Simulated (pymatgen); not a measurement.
# MnBC₅Cl₂O₅ seen with X-rays and with neutrons

MnBC₅Cl₂O₅ (space group Fdd2, No. 43); a = 6.776 Å, b = 23.778 Å and c = 12.024 Å. Both patterns were computed from this one structure by kinematic theory, for Mo Kα radiation (0.7107 Å) and neutrons of 1.909 Å (nuclear scattering alone). The axis d doesn’t depend on the wavelength, so lines of the same planes stand at the same place.

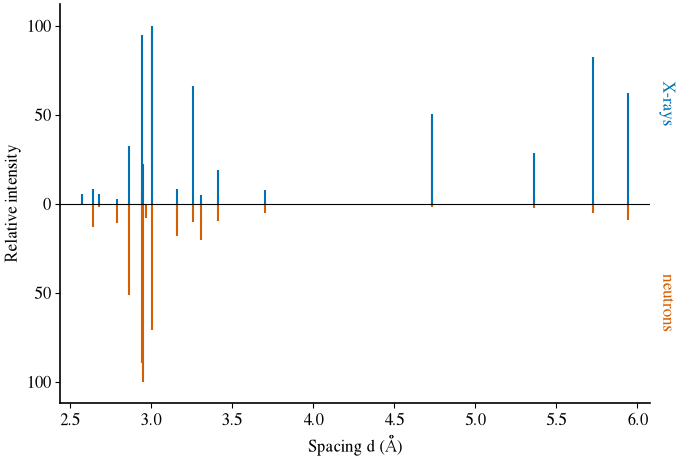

In the range that both cover, (004) (d = 3.006 Å) is the strongest line with X-rays and (202) (d = 2.951 Å) with neutrons. (202) goes from 22 % with X-rays to 100 % with neutrons. (111) goes from 82 % with X-rays to 6 % with neutrons. X-rays scatter from electrons, so Mn with 25 of them outweighs B with 5, and the atoms' scattering falls off towards small d. Neutrons scatter from nuclei, without such a fall-off, and with scattering lengths that have nothing to do with the number of electrons: −3.7 fm for Mn, 9.6 fm for Cl, 5.8 fm for O, 6.6 fm for C and 5.3 fm for B. The negative sign of Mn means a phase opposite to that of the other nuclei. The X-ray pattern was computed with the atoms at rest, the neutron pattern with B factors of 0.7 to 1.0 Å². Both patterns are scaled to their strongest line in the range shown; lines under about 1 % are missing.

Measured cost of the runs behind these results (pymatgen, MnBC5Cl2O5), all on 1 thread of Arm Neoverse V2, shared host:

| run | wall time |
| --- | --- |
| X-ray powder pattern | 1.2 s |
| neutron powder pattern | 1.2 s |
